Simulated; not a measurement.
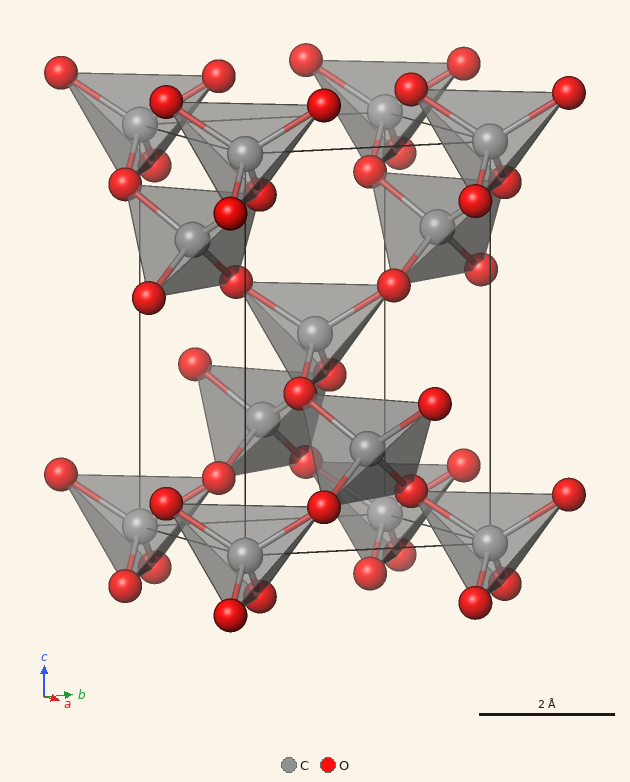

The input geometry (polyhedral view of the cell 2 times as large as that of the calculation, set on its symmetry axes, seen slightly off an axis; polyhedra are completed across the faces of the cell).

**Single-point calculation of CO2**

The run: single-point calculation of CO2 (I-42d, 6 atoms in the cell). Method and program: DFT, PBE, plane waves, PAW, no spin polarisation.

The structure derives from an entry of the Crystallography Open Database. The geometry comes from this level: r2SCAN (a point of a series of volumes). Figures and captions count atoms from 1; the log counts them from 0 in places.

**Log**
```
Warning: basis.ecutwfc = 260 eV is below the records' recommended 420 eV, and the density's cutoff is lower with it unless basis.ecutrho_ratio is high enough to keep the records' density cutoff: compare with a run at a higher cutoff
scf.n_extra_bands = 5 over 16 filled bands (N_el = 32.0): the run solves 21 bands
Engine: dft, x86_64-unknown-linux-gnu
Pseudopotentials: kind: paw
Pseudopotential: C, paw, valence charge 4, recommended cutoff 420 eV (normal), C.paw
Pseudopotential: O, paw, valence charge 6, recommended cutoff 420 eV (normal), O.paw
Functional definition: PBE
  parameter kappa = 0.804
  parameter beta = 0.06672455060314922
  exchange = pbe_x(kappa = kappa, mu = beta*pi^2/3)
  correlation = pbe_c(beta = beta)
Crystal: 6 atoms, lattice volume = 47.170 Å³
Basis set: ecut = 260 eV, 459 PW (Γ), exchange–correlation on 48×48×48 points (8 copies of the dense FFT grid, shifted against one another)
Bands: 21, of which v1, the nominal top of the filled ones, is band 16 counted from 1 (15 counted from 0)
Symmetry: 8 space group operations
Space group: I-42d (ITA 122), of the structure as read, at distance tolerance 3.6e-5 Å
k-points: 13 of 64 (time reversal used)
Non-local potential: C, projectors of the file, l = 0: 2, l = 1: 2, l = 2: 1
Non-local potential: O, projectors of the file, l = 0: 2, l = 1: 2, l = 2: 1
PAW form: soft (Blöchl's): semilocal exchange-correlation on the pseudo side does not see the compensation charge
PAW one-centre angular grid: C, 110 points (default); XC on 64 Gauss nodes
PAW one-centre angular grid: O, 110 points (default); XC on 64 Gauss nodes
Initial density: superposition of atomic densities (neutral atoms: chi_scale 0, normalization atom), corrected by the library's trained network
Initial wavefunctions: pseudopotential atomic-orbital guess
Functional: x = pbe(κ = 0.804, μ = 0.2195149727645171), c = pbe(β = 0.06672455060314922)
SCF iter   1: F=—  HF=-2760.442471 eV  |F-HF|=—  |Δ(HF+E_count)|=         —  Δρ=5.32e-2  dr2=3.38e-1  ethr=1.77e-3  ⟨swp⟩=5.8  Hψ=1247  notcnv=0
preconditioner: auto → none  [insulator: Δε(μ)=7.571 eV  Ē_g=18.400 eV  σ=0.020 eV  W_gap=1.00  n_scr=14 (ndim 8)  ℏωp=30.6 eV  f_vac=0.037  D(μ)=0.00/eV (n_scr^D=0)  ε∞_Penn≈3.8]
SCF iter   2: F=—  HF=-2760.357103 eV  |F-HF|=—  |Δ(HF+E_count)|=   8.54e-2  Δρ=2.01e-2  dr2=5.65e-2  ethr=1.06e-3  ⟨swp⟩=2.9  Hψ=631  notcnv=0  defer=13
SCF iter   3: F=—  HF=-2760.360081 eV  |F-HF|=—  |Δ(HF+E_count)|=   2.98e-3  Δρ=8.99e-3  dr2=7.74e-3  ethr=1.77e-4  ⟨swp⟩=2.0  Hψ=468  notcnv=0  defer=13
SCF iter   4: F=—  HF=-2760.362051 eV  |F-HF|=—  |Δ(HF+E_count)|=   1.97e-3  Δρ=1.56e-3  dr2=3.97e-4  ethr=2.42e-5  ⟨swp⟩=2.0  Hψ=468  notcnv=0  defer=13
SCF iter   5: F=—  HF=-2760.362215 eV  |F-HF|=—  |Δ(HF+E_count)|=   1.63e-4  Δρ=1.58e-4  dr2=3.71e-6  ethr=1.24e-6  ⟨swp⟩=2.9  Hψ=546  notcnv=0  defer=13
SCF iter   6: F=—  HF=-2760.362204 eV  |F-HF|=—  |Δ(HF+E_count)|=   1.09e-5  Δρ=2.01e-5  dr2=8.96e-8  ethr=3.13e-10  ⟨swp⟩=8.2  Hψ=1386  notcnv=0
SCF iter   7: F=-2760.362204 eV  HF=-2760.362204 eV  |F-HF|=9.95e-10  |Δ(HF+E_count)|=   1.54e-7  Δρ=1.90e-6  dr2=5.55e-10  ethr=2.80e-10  ⟨swp⟩=2.5  Hψ=952  notcnv=0
SCF 1 converged in 7 iterations: F = -2760.362204 eV  dr2 = 5.55e-10
  greatest PAW one-centre occupation: 0.878 electrons in one spin orbital (limit 2), on the O atom at site 2 (counted from 0), in its partial waves of l = 0
```

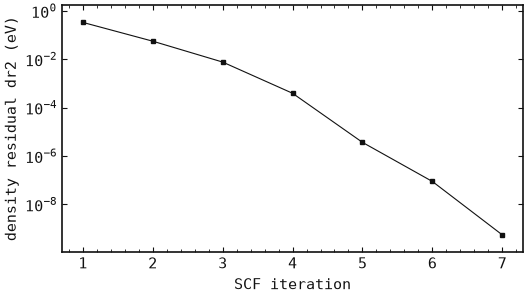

Convergence of the self-consistent field: density residual dr2 against the SCF iteration. The residual falls at every step.

```
SCF converged after 7 iterations
Free energy (F): -2760.362204 eV
Harris-Foulkes:  -2760.362204 eV  (|F-HF|=9.95e-10)
Internal energy: -2760.362204 eV  (E = F + TS)
E sigma→0 (E₀):  -2760.362204 eV
Fermi energy:    8.844300 eV
--- Per-component energies (eV) ---
  E_band       = -116.794742
  E_kinetic    = 905.766133
  E_local      = -1746.047896  (includes V_loc(G=0)·N_el)
  E_nonlocal   = 217.168714
  E_hartree    = 577.417174
  E_xc         = -395.454326
  E_vxc        = -501.406516  (∫ρ·V_xc dr)
  E_paw        = -822.075902  (= ΣΔE_a)
  E_vpaw       = -147.165016  (= ΣTr[D̂ρ^β])
  E_aug_tail   = 0.055310  (compensation charges beyond the density's cutoff)
  E_ewald      = -1497.191411
  E_smearing   = -0.000000  (= −TS)
  E_closure    = 0.000000  (closes the sum)
  Σ components = -2760.362204   (vs F -2760.362204, Δ=0.00e0)
--- Forces (eV/Å), atoms counted from 1 ---
  atom   1  C     -0.00000000     0.00000000    -0.00000000
  atom   2  C     -0.00000000    -0.00000000    -0.00000000
  atom   3  O      0.52525337     0.00000000     0.00000000
  atom   4  O      0.00000000    -0.52525337     0.00000000
  atom   5  O     -0.52525337    -0.00000000     0.00000000
  atom   6  O      0.00000000     0.52525337     0.00000000
  max |Σ_I F_I| component: 5.55e-17 eV/Å
--- Stress (GPa, compression-positive) ---
        8.872089      -0.000000       0.000000
        0.000000       8.872089       0.000000
        0.000000       0.000000       3.723391
  P = ⅓ Tr σ = 7.1559 GPa (71.559 kbar)
--- Band table (eV; the first three rows and the last of 13) ---
  k-point 0: bands = ["-19.0637", "-14.1298", "-14.1298", "-13.4675", "-9.5452", "-4.5569", "-4.5569", "-3.2513", "0.4339", "1.1755", "2.6254", "3.7964", "3.7964", "4.0910", "4.0910", "4.5775", "12.6744", "13.6307", "14.2532", "14.2532", "17.1706"]
  k-point 1: bands = ["-18.5316", "-15.2689", "-14.2268", "-13.7568", "-8.3649", "-5.2564", "-3.8503", "-2.7299", "-0.0177", "1.9549", "2.4938", "2.8880", "3.8160", "3.8167", "4.1943", "4.3490", "13.0294", "13.9263", "14.6869", "14.8844", "16.9297"]
  k-point 2: bands = ["-17.1050", "-17.1050", "-14.1800", "-14.1800", "-6.5463", "-6.5463", "-2.6906", "-2.6906", "0.4672", "0.4672", "2.3273", "2.3273", "4.3195", "4.3195", "4.4743", "4.4743", "13.6945", "13.6945", "14.8425", "14.8425", "16.6234"]
  k-point 12: bands = ["-17.0763", "-17.0763", "-14.3890", "-14.3890", "-5.5852", "-5.5852", "-3.3084", "-3.3084", "1.6975", "1.6975", "1.8195", "1.8195", "2.0546", "2.0546", "4.9640", "4.9640", "13.7723", "13.7723", "15.3626", "15.3626", "16.1477"]
```

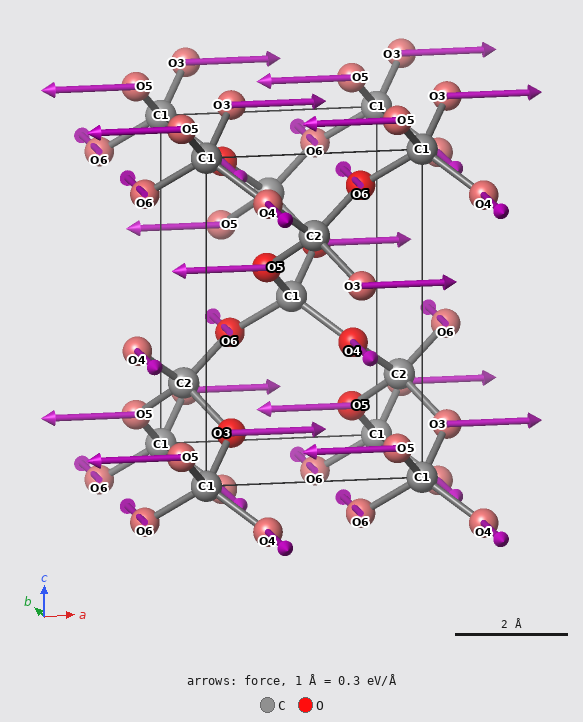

Forces on the atoms as pink arrows (ball-and-stick view of the cell 2 times as large as that of the calculation, set on its symmetry axes, seen slightly off an axis; neighbours outside the cell are drawn fainter; atoms are numbered from 1 in the order of the input). The largest act on all 4 O atoms (0.53 eV/Å). The geometry is not a stationary point of this energy.

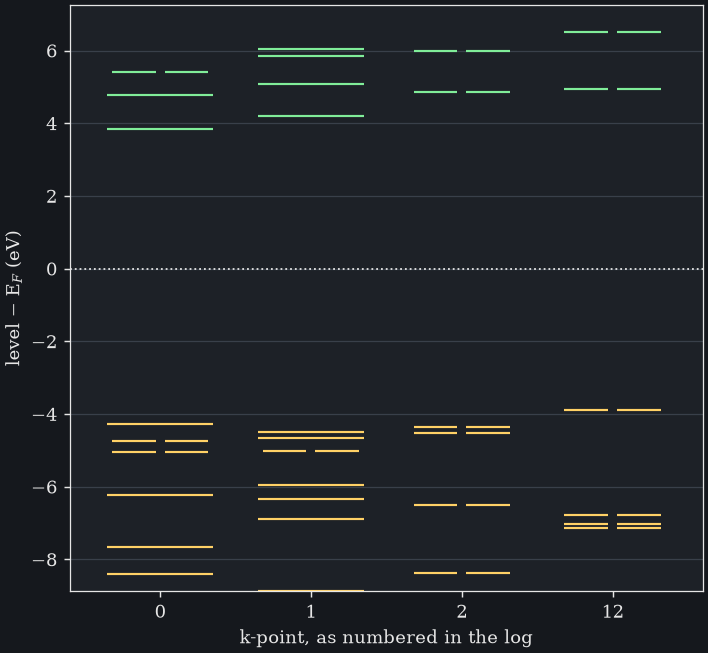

Kohn–Sham levels near the Fermi level (dotted) at the few k-points that the log prints; levels within 0.02 eV of each other stand side by side. Among these points the highest filled and lowest empty levels are 7.71 eV apart; the gap on the full mesh, 7.69 eV, has an edge at a point that isn't printed.

The run was set up as follows.

**Input**
```yaml
crystal:
  lattice:
    - [-1.9805368842, 1.9805368842, 3.0063798215]
    - [1.9805368842, -1.9805368842, 3.0063798215]
    - [1.9805368842, 1.9805368842, -3.0063798215]
  atoms:
    - { symbol: C, position: [0.0, 0.0, 0.0] }
    - { symbol: C, position: [0.75, 0.25, 0.5] }
    - { symbol: O, position: [0.375, 0.2923507875, 0.4173507875] }
    - { symbol: O, position: [0.7076492125, 0.125, 0.0826492125] }
    - { symbol: O, position: [0.875, 0.9576492125, 0.5826492125] }
    - { symbol: O, position: [0.0423507875, 0.625, 0.9173507875] }
kpoints:
  mp_grid: { grid: [4, 4, 4] }
hamiltonian:
  xc: pbe
scf:
  occupations: { method: fermi_dirac, width: 0.02 }
  n_extra_bands: 5
output:
  forces: true
  stress: true
  eigenvalues: true
basis:
  ecutwfc: 260
```

Launch command:
```bash
dft run input.yaml --threads 2 --pin off --max-ram 3686MiB --backend cpu --events-out ev --progress --plain --runs-dir out
```

**Results in brief**

- outcome: converged
- space group (tolerance 0.01 Å): I-42d (122)
- electrons treated: 32
- free energy: −2760.3622 eV
- Fermi energy: 8.844 eV
- gap on the k-point mesh: 7.69 eV
- pressure: 7.16 GPa
- largest force (length of the vector): 0.525 eV/Å
- hardware: 2 threads of Intel Xeon @ 2.50GHz (Skylake/Cascade Lake), 189 GiB of memory available, shared host
- wall time: 2 s (CPU time 2 s)
- peak memory: 0.28 GiB

**Notes**

The program warns: the cutoff is below the recommended one.
